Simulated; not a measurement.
# O vacancy in KSbO₃: how the atoms around it move

An O vacancy in KSbO₃, a crystal with space group R3̄: charge state +2, in a supercell of 39 atoms. The atoms were relaxed with r²SCAN.

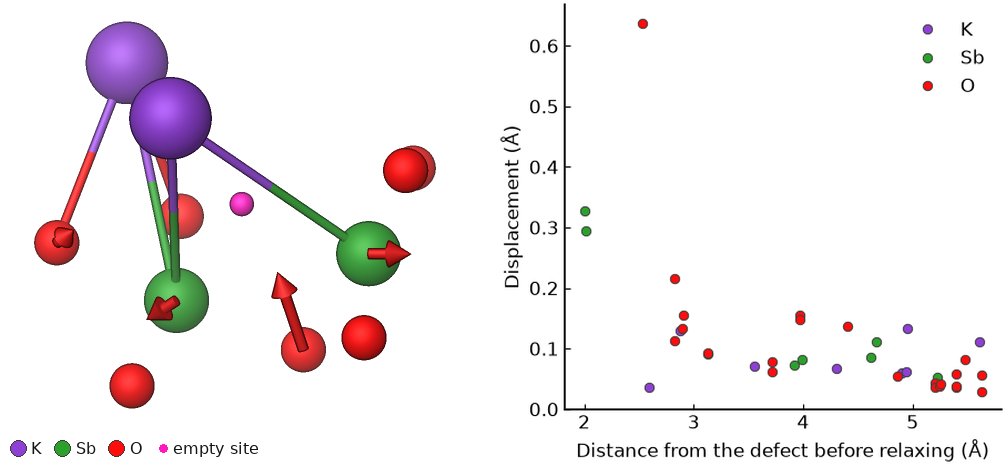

Left: the surroundings of the defect before relaxing, with arrows 2 times as long as the displacements. Right: how far each atom moves.

The nearest neighbours of the empty site are two Sb. Their distance from it grows from 2.01 to 2.30 Å on average. One O from farther out comes as near as that, 1.90 Å away. The largest displacement is 0.64 Å; beyond 3.4 Å, half the shortest distance between a defect and its periodic image, no atom moves by more than 0.16 Å.

Run time: 44 s on 4 threads of Arm Neoverse V2, shared host (relaxation of atoms, r2SCAN, K8Sb8O23, 39 atoms, charge +2, k-mesh 1×1×1, cutoff 500 eV).
